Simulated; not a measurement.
# Run report: Ge, elastic-constant calculation (part 1 of 2)

Ge (Fd-3m, 2 atoms in the cell), computed with DFT, r2SCAN, PAW with the program's default frozen-core files, scalar-relativistic; elastic constants from stresses of strained cells, no spin polarisation.

The structure derives from an entry of the Crystallography Open Database. It belongs to a series of runs on one base structure; here: ions clamped, PAW files.

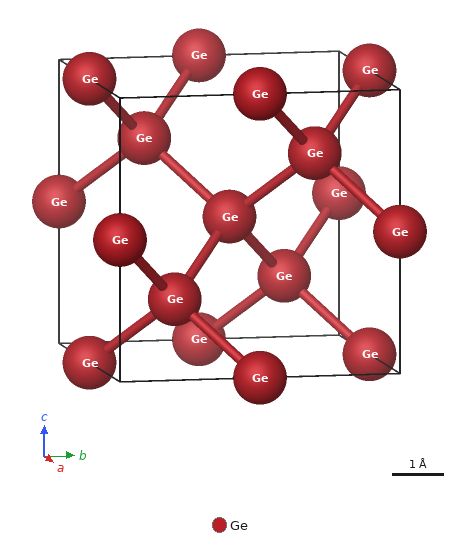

The structure (ball-and-stick view of the cell 4 times as large as that of the calculation, set on its symmetry axes, seen slightly off an axis). An atom can appear more than once, as a periodic image. Near neighbours in the periodic cell (some may lie outside the picture): Ge has 4 Ge at 2.46 Å.

Input file:
```yaml
crystal:
  lattice:
    - [0.0, 2.8378310314, 2.8378310314]
    - [2.8378310314, 0.0, 2.8378310314]
    - [2.8378310314, 2.8378310314, 0.0]
  atoms:
    - { symbol: Ge, position: [0.5, 0.5, 0.5] }
    - { symbol: Ge, position: [0.75, 0.75, 0.75] }
kpoints:
  mp_grid: { grid: [14, 14, 14] }
scf:
  occupations: { method: fixed }
hamiltonian:
  xc: r2scan
  pseudopotentials: { kind: paw }
elastic:
  mode: clamped_ion
  stencil: four_point
  amplitude: 0.005
```

Run on 1 thread of AMD EPYC (Zen 5), 32 GiB of memory available, shared host.

Launch command:
```bash
dft run input.yaml --threads 1 --pin off --max-ram 2560MiB --backend cpu --events-out ev --progress --plain --runs-dir out
```

Output:
```
Engine: dft, x86_64-unknown-linux-gnu
Pseudopotentials: kind: paw
Pseudopotential: Ge, paw, valence charge 14, recommended cutoff 500 eV (meta_gga), Ge.paw
Functional definition: r2SCAN
  parameter k0 = 0.174
  parameter k1 = 0.065
  parameter a1 = 4.9479
  exchange = r2scan_x(k0 = k0, k1 = k1, a1 = a1)
  correlation = r2scan_c
Crystal: 2 atoms, lattice volume = 45.708 Å³
Basis set: ecut = 500 eV, 1211 PW (Γ), exchange–correlation on 120×120×120 points (64 copies of the dense FFT grid, shifted against one another)
Bands: 18, of which v1, the nominal top of the filled ones, is band 14 counted from 1 (13 counted from 0)
Symmetry: 48 space group operations
Space group: Fd-3m (ITA 227), of the structure as read, at distance tolerance 3.6e-5 Å
k-points: 104 of 2744
Non-local potential: Ge, projectors of the file, l = 0: 2, l = 1: 2, l = 2: 3, l = 3: 1
PAW form: soft (Blöchl's): semilocal exchange-correlation on the pseudo side does not see the compensation charge
PAW frozen core: Ge, regenerated for the run's functional (the file was generated under x = pbe(κ = 0.804, μ = 0.2195149727645171), c = pbe(β = 0.06672455060314922))
PAW one-centre angular grid: Ge, 590 points (default); XC on 160 Gauss nodes
Initial density: superposition of atomic densities (neutral atoms: chi_scale 0, normalization atom), corrected by the library's trained network
Initial wavefunctions: pseudopotential atomic-orbital guess
Functional: x = r2scan, c = r2scan; τ floored in thin density (d = 2e-4 eV/Å³)
SCF iter   1: F=—  HF=-8605.805157 eV  |F-HF|=—  |Δ(HF+E_count)|=         —  Δρ=6.26e-3  dr2=5.62e-3  dr2_τ=4.37e-3  ethr=1.77e-3  ⟨swp⟩=4.8  Hψ=7527  notcnv=0  defer=185
preconditioner: auto → none  [insulator: Δε(μ)=0.300 eV  Ē_g=24.396 eV  n_scr=14 (ndim 8)  ℏωp=29.1 eV  f_vac=0.081  ε∞_Penn≈2.4]
SCF iter   2: F=—  HF=-8605.814005 eV  |F-HF|=—  |Δ(HF+E_count)|=   8.85e-3  Δρ=1.34e-3  dr2=4.53e-4  dr2_τ=2.09e-5  ethr=2.01e-5  ⟨swp⟩=2.6  Hψ=4455  notcnv=0  defer=197
SCF iter   3: F=—  HF=-8605.814018 eV  |F-HF|=—  |Δ(HF+E_count)|=   1.35e-5  Δρ=9.45e-4  dr2=1.24e-4  dr2_τ=1.64e-6  ethr=1.62e-6  ⟨swp⟩=2.0  Hψ=3534  notcnv=0  defer=199
SCF iter   4: F=—  HF=-8605.814064 eV  |F-HF|=—  |Δ(HF+E_count)|=   4.60e-5  Δρ=3.36e-5  dr2=1.96e-7  dr2_τ=1.61e-8  ethr=4.42e-7  ⟨swp⟩=2.2  Hψ=2190  notcnv=0  defer=150
SCF iter   5: F=—  HF=-8605.814066 eV  |F-HF|=—  |Δ(HF+E_count)|=   1.59e-6  Δρ=4.84e-6  dr2=3.94e-9  dr2_τ=1.86e-10  ethr=7.00e-10  ⟨swp⟩=2.0  Hψ=3328  notcnv=0  defer=3
SCF iter   6: F=—  HF=-8605.814066 eV  |F-HF|=—  |Δ(HF+E_count)|=   8.81e-9  Δρ=7.57e-7  dr2=1.71e-10  dr2_τ=1.91e-11  ethr=1.41e-11  ⟨swp⟩=3.0  Hψ=3328  notcnv=0  defer=3
SCF iter   7: F=—  HF=-8605.814066 eV  |F-HF|=—  |Δ(HF+E_count)|=  3.24e-10  Δρ=1.06e-7  dr2=2.53e-12  dr2_τ=1.31e-13  ethr=6.12e-13 (applied; sched 1.00e-12)  ⟨swp⟩=2.0  Hψ=2288  notcnv=0  defer=3
SCF iter   8: F=-8605.814066 eV  HF=-8605.814066 eV  |F-HF|=3.64e-12  |Δ(HF+E_count)|=  5.46e-12  Δρ=1.14e-8  dr2=5.37e-14  dr2_τ=5.50e-16  ethr=1.00e-12  ⟨swp⟩=6.8  Hψ=8910  notcnv=0
SCF 1 converged in 8 iterations: F = -8605.814066 eV  dr2 = 5.37e-14
  greatest PAW one-centre occupation: 0.998 electrons in one spin orbital (limit 2), on the Ge atom at site 1 (counted from 0), in its partial waves of l = 2
Initial density: handed on by an earlier stage of this run
Initial wavefunctions: those handed on with the density
iter 1 solved again at ethr=1.00e-12 eV; its pass at ethr=3.10e-3 eV (dr2=5.09e-14 eV) is discarded
SCF iter   1: F=—  HF=-8605.814066 eV  |F-HF|=—  |Δ(HF+E_count)|=         —  Δρ=1.14e-8  dr2=5.33e-14  dr2_τ=5.42e-16  ethr=1.00e-12  ⟨swp⟩=1.0  Hψ=7832  notcnv=0
preconditioner: auto → none  [insulator: Δε(μ)=0.351 eV  Ē_g=24.248 eV  n_scr=14 (ndim 8)  ℏωp=29.1 eV  f_vac=0.074  ε∞_Penn≈2.4]
SCF iter   2: F=-8605.814066 eV  HF=-8605.814066 eV  |F-HF|=7.28e-12  |Δ(HF+E_count)|=  7.28e-12  Δρ=5.42e-9  dr2=1.23e-14  dr2_τ=9.30e-17  ethr=1.00e-12  ⟨swp⟩=4.1  Hψ=6449  notcnv=0
SCF 2 converged in 2 iterations: F = -8605.814066 eV  dr2 = 1.23e-14
Crystal: 2 atoms, lattice volume = 45.251 Å³
Basis set: ecut = 500 eV, 1155 PW (Γ), exchange–correlation on 120×120×120 points (64 copies of the dense FFT grid, shifted against one another)
Symmetry: 16 space group operations
k-points: 244 of 2744
iter 1 solved again at ethr=4.27e-7 eV; its pass at ethr=3.10e-3 eV (dr2=1.20e-4 eV) is discarded
SCF iter   1: F=—  HF=-8605.811215 eV  |F-HF|=—  |Δ(HF+E_count)|=         —  Δρ=5.12e-4  dr2=1.18e-4  dr2_τ=2.84e-4  ethr=4.27e-7  ⟨swp⟩=2.4  Hψ=24175  notcnv=0  defer=475
preconditioner: auto → none  [insulator: Δε(μ)=0.387 eV  Ē_g=24.297 eV  n_scr=14 (ndim 8)  ℏωp=29.2 eV  f_vac=0.069  ε∞_Penn≈2.4]
SCF iter   2: F=—  HF=-8605.812262 eV  |F-HF|=—  |Δ(HF+E_count)|=   1.05e-3  Δρ=3.38e-4  dr2=3.99e-5  dr2_τ=2.60e-7  ethr=4.21e-7  ⟨swp⟩=3.0  Hψ=8336  notcnv=0  defer=488
SCF iter   3: F=—  HF=-8605.812285 eV  |F-HF|=—  |Δ(HF+E_count)|=   2.37e-5  Δρ=9.52e-5  dr2=2.31e-6  dr2_τ=9.90e-8  ethr=1.43e-7  ⟨swp⟩=2.0  Hψ=7808  notcnv=0  defer=117
SCF iter   4: F=—  HF=-8605.812281 eV  |F-HF|=—  |Δ(HF+E_count)|=   4.55e-6  Δρ=2.68e-5  dr2=3.12e-7  dr2_τ=4.81e-9  ethr=8.25e-9  ⟨swp⟩=2.0  Hψ=7808  notcnv=0  defer=3
SCF iter   5: F=—  HF=-8605.812281 eV  |F-HF|=—  |Δ(HF+E_count)|=   5.39e-8  Δρ=7.21e-6  dr2=1.20e-8  dr2_τ=1.40e-10  ethr=1.11e-9  ⟨swp⟩=2.0  Hψ=5368  notcnv=0  defer=3
SCF iter   6: F=—  HF=-8605.812281 eV  |F-HF|=—  |Δ(HF+E_count)|=   1.87e-8  Δρ=7.56e-7  dr2=1.50e-10  dr2_τ=3.03e-12  ethr=4.29e-11  ⟨swp⟩=2.0  Hψ=5368  notcnv=0  defer=3
SCF iter   7: F=—  HF=-8605.812281 eV  |F-HF|=—  |Δ(HF+E_count)|=  1.07e-10  Δρ=2.16e-7  dr2=1.29e-11  dr2_τ=1.26e-13  ethr=5.36e-13 (applied; sched 1.00e-12)  ⟨swp⟩=2.0  Hψ=5368  notcnv=0  defer=3
SCF iter   8: F=—  HF=-8605.812281 eV  |F-HF|=—  |Δ(HF+E_count)|=  1.27e-11  Δρ=5.50e-8  dr2=8.07e-13  dr2_τ=1.32e-14  ethr=4.61e-14 (applied; sched 1.00e-12)  ⟨swp⟩=2.4  Hψ=6193  notcnv=0  defer=3
SCF iter   9: F=-8605.812281 eV  HF=-8605.812281 eV  |F-HF|=3.64e-12  |Δ(HF+E_count)|=  1.82e-12  Δρ=7.40e-9  dr2=1.39e-14  dr2_τ=2.25e-16  ethr=1.00e-12  ⟨swp⟩=4.0  Hψ=15594  notcnv=0
SCF 3 converged in 9 iterations: F = -8605.812281 eV  dr2 = 1.39e-14
Crystal: 2 atoms, lattice volume = 46.165 Å³
Basis set: ecut = 500 eV, 1219 PW (Γ), exchange–correlation on 120×120×120 points (64 copies of the dense FFT grid, shifted against one another)
iter 1 solved again at ethr=4.17e-10 eV; its pass at ethr=3.10e-3 eV (dr2=1.17e-7 eV) is discarded
SCF iter   1: F=—  HF=-8605.812234 eV  |F-HF|=—  |Δ(HF+E_count)|=         —  Δρ=8.10e-5  dr2=1.15e-7  dr2_τ=1.56e-7  ethr=4.17e-10  ⟨swp⟩=2.3  Hψ=22061  notcnv=0  defer=267
preconditioner: auto → none  [insulator: Δε(μ)=0.226 eV  Ē_g=24.204 eV  n_scr=14 (ndim 8)  ℏωp=28.9 eV  f_vac=0.078  ε∞_Penn≈2.4]
SCF iter   2: F=—  HF=-8605.812248 eV  |F-HF|=—  |Δ(HF+E_count)|=   1.37e-5  Δρ=4.09e-5  dr2=3.84e-8  dr2_τ=1.61e-7  ethr=4.10e-10  ⟨swp⟩=2.0  Hψ=7808  notcnv=0  defer=267
SCF iter   3: F=—  HF=-8605.812249 eV  |F-HF|=—  |Δ(HF+E_count)|=   9.54e-7  Δρ=3.95e-6  dr2=1.25e-9  dr2_τ=1.21e-9  ethr=1.37e-10  ⟨swp⟩=3.0  Hψ=7808  notcnv=0  defer=267
SCF iter   4: F=—  HF=-8605.812249 eV  |F-HF|=—  |Δ(HF+E_count)|=   1.14e-8  Δρ=1.27e-6  dr2=3.90e-10  dr2_τ=1.10e-10  ethr=4.48e-12  ⟨swp⟩=2.0  Hψ=7808  notcnv=0  defer=267
SCF iter   5: F=—  HF=-8605.812249 eV  |F-HF|=—  |Δ(HF+E_count)|=  7.60e-10  Δρ=5.77e-7  dr2=8.90e-11  dr2_τ=1.73e-11  ethr=1.39e-12  ⟨swp⟩=2.2  Hψ=5158  notcnv=0  defer=267
SCF iter   6: F=—  HF=-8605.812249 eV  |F-HF|=—  |Δ(HF+E_count)|=  1.13e-10  Δρ=5.07e-8  dr2=1.72e-13  dr2_τ=2.16e-13  ethr=3.18e-13 (applied; sched 1.00e-12)  ⟨swp⟩=2.0  Hψ=5368  notcnv=0  defer=267
SCF iter   7: F=-8605.812249 eV  HF=-8605.812249 eV  |F-HF|=5.46e-12  |Δ(HF+E_count)|=  3.64e-12  Δρ=7.33e-9  dr2=2.89e-14  dr2_τ=5.31e-16  ethr=1.00e-12  ⟨swp⟩=4.0  Hψ=14313  notcnv=0
SCF 4 converged in 7 iterations: F = -8605.812249 eV  dr2 = 2.89e-14
Crystal: 2 atoms, lattice volume = 45.936 Å³
SCF iter   1: F=—  HF=-8605.813598 eV  |F-HF|=—  |Δ(HF+E_count)|=         —  Δρ=1.89e-5  dr2=2.83e-9  dr2_τ=8.54e-12  ethr=1.00e-12  ⟨swp⟩=7.1  Hψ=28518  notcnv=0  defer=343
preconditioner: auto → none  [insulator: Δε(μ)=0.289 eV  Ē_g=24.226 eV  n_scr=14 (ndim 8)  ℏωp=29.0 eV  f_vac=0.076  ε∞_Penn≈2.4]
SCF iter   2: F=—  HF=-8605.813599 eV  |F-HF|=—  |Δ(HF+E_count)|=   1.42e-6  Δρ=9.43e-6  dr2=7.07e-10  dr2_τ=8.47e-9  ethr=1.00e-12  ⟨swp⟩=2.8  Hψ=9661  notcnv=0  defer=340
SCF iter   3: F=—  HF=-8605.813599 eV  |F-HF|=—  |Δ(HF+E_count)|=   2.89e-7  Δρ=7.58e-8  dr2=8.63e-13  dr2_τ=1.54e-13  ethr=1.00e-12  ⟨swp⟩=2.0  Hψ=5406  notcnv=0  defer=339
SCF iter   4: F=—  HF=-8605.813599 eV  |F-HF|=—  |Δ(HF+E_count)|=  1.09e-11  Δρ=2.80e-8  dr2=1.24e-13  dr2_τ=1.01e-14  ethr=1.00e-12  ⟨swp⟩=4.6  Hψ=15801  notcnv=0
SCF iter   5: F=-8605.813599 eV  HF=-8605.813599 eV  |F-HF|=1.82e-12  |Δ(HF+E_count)|=  3.64e-12  Δρ=8.16e-9  dr2=1.03e-14  dr2_τ=6.53e-16  ethr=1.00e-12  ⟨swp⟩=4.0  Hψ=12909  notcnv=0
SCF 5 converged in 5 iterations: F = -8605.813599 eV  dr2 = 1.03e-14
Crystal: 2 atoms, lattice volume = 45.479 Å³
SCF iter   1: F=—  HF=-8605.813625 eV  |F-HF|=—  |Δ(HF+E_count)|=         —  Δρ=2.33e-5  dr2=4.26e-9  dr2_τ=2.41e-11  ethr=1.00e-12  ⟨swp⟩=7.6  Hψ=26677  notcnv=0  defer=334
preconditioner: auto → none  [insulator: Δε(μ)=0.372 eV  Ē_g=24.270 eV  n_scr=14 (ndim 8)  ℏωp=29.1 eV  f_vac=0.073  ε∞_Penn≈2.4]
SCF iter   2: F=—  HF=-8605.813626 eV  |F-HF|=—  |Δ(HF+E_count)|=   1.79e-6  Δρ=1.16e-5  dr2=1.06e-9  dr2_τ=1.41e-8  ethr=1.00e-12  ⟨swp⟩=2.0  Hψ=9736  notcnv=0  defer=329
SCF iter   3: F=—  HF=-8605.813627 eV  |F-HF|=—  |Δ(HF+E_count)|=   2.15e-7  Δρ=1.18e-7  dr2=2.20e-12  dr2_τ=4.39e-13  ethr=1.00e-12  ⟨swp⟩=3.0  Hψ=8080  notcnv=0  defer=330
SCF iter   4: F=—  HF=-8605.813627 eV  |F-HF|=—  |Δ(HF+E_count)|=    0.00e0  Δρ=3.90e-8  dr2=2.42e-13  dr2_τ=2.19e-14  ethr=1.00e-12  ⟨swp⟩=4.7  Hψ=15991  notcnv=0
SCF iter   5: F=-8605.813627 eV  HF=-8605.813627 eV  |F-HF|=3.64e-12  |Δ(HF+E_count)|=    0.00e0  Δρ=8.39e-9  dr2=1.03e-14  dr2_τ=1.13e-15  ethr=1.00e-12  ⟨swp⟩=4.0  Hψ=13214  notcnv=0
SCF 6 converged in 5 iterations: F = -8605.813627 eV  dr2 = 1.03e-14
Crystal: 2 atoms, lattice volume = 45.707 Å³
Basis set: ecut = 500 eV, 1175 PW (Γ), exchange–correlation on 120×120×120 points (64 copies of the dense FFT grid, shifted against one another)
Symmetry: 8 space group operations
k-points: 428 of 2744
iter 1 solved again at ethr=2.83e-7 eV; its pass at ethr=3.10e-3 eV (dr2=7.93e-5 eV) is discarded
```

Run time: the r2SCAN elastic-constant run behind this (2 atoms in its input) took 74 s of wall time on one thread of AMD EPYC 9R45 (Zen 5). The machine was shared, and the program was a development build.
